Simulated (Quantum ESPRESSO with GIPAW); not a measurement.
# Reading a static ¹⁹F powder pattern: NaHF₂

NaHF₂, trigonal, space group R3̄m (No. 166). GIPAW with PBEsol, as programmed for Quantum ESPRESSO, gave the shielding tensors, after the atoms had been relaxed in the given cell. The plot shows what the F site would give in a powder that doesn't spin, from the shielding tensor alone; couplings to other nuclei are left out, and 2.2 ppm of broadening is added. No reference line is used, so all values count from the isotropic shift.

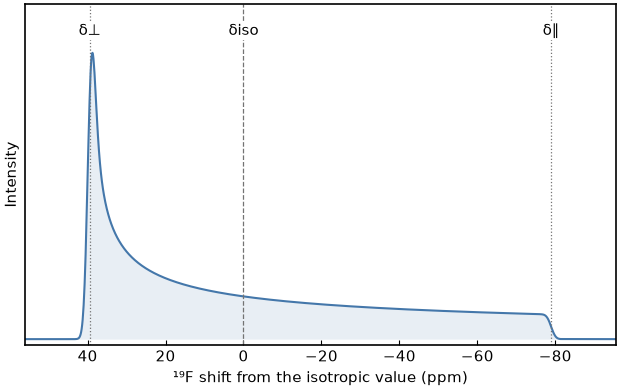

Each F atom has one H and three Na at 1.14 to 2.31 Å. Two of the three principal shifts coincide, so the pattern has one high edge at δ⊥ = 39.5 ppm, where the field lies across the unique axis, and runs out at δ∥ = −79.0 ppm, where it lies along it. Far more crystallites have the axis across the field than along it, which is why the edge at δ⊥ is the high one. The span is 118.5 ppm. Fast spinning at the magic angle would gather all this into one line at zero, the mean of the three. The most shielded direction (δ₃₃) points along the short bond to H.

Values given without a source come from calculations.

Measured cost of this study's runs, whether or not they are used above (PBEsol, NaHF2, 4 atoms, k-mesh 6×6×6, cutoff 75 Ry), all on 4 MPI ranks of Arm Neoverse V2, shared host:

| program | run | wall time |
| --- | --- | --- |
| Quantum ESPRESSO | SCF | 17 s |
| Quantum ESPRESSO's gipaw.x | NMR shieldings | 4.8 min |

Each time is that of one step. Some steps read the files of earlier runs, which need not all be listed here.

[This study's Quantum ESPRESSO runs used a patched development version (8.0dev).]
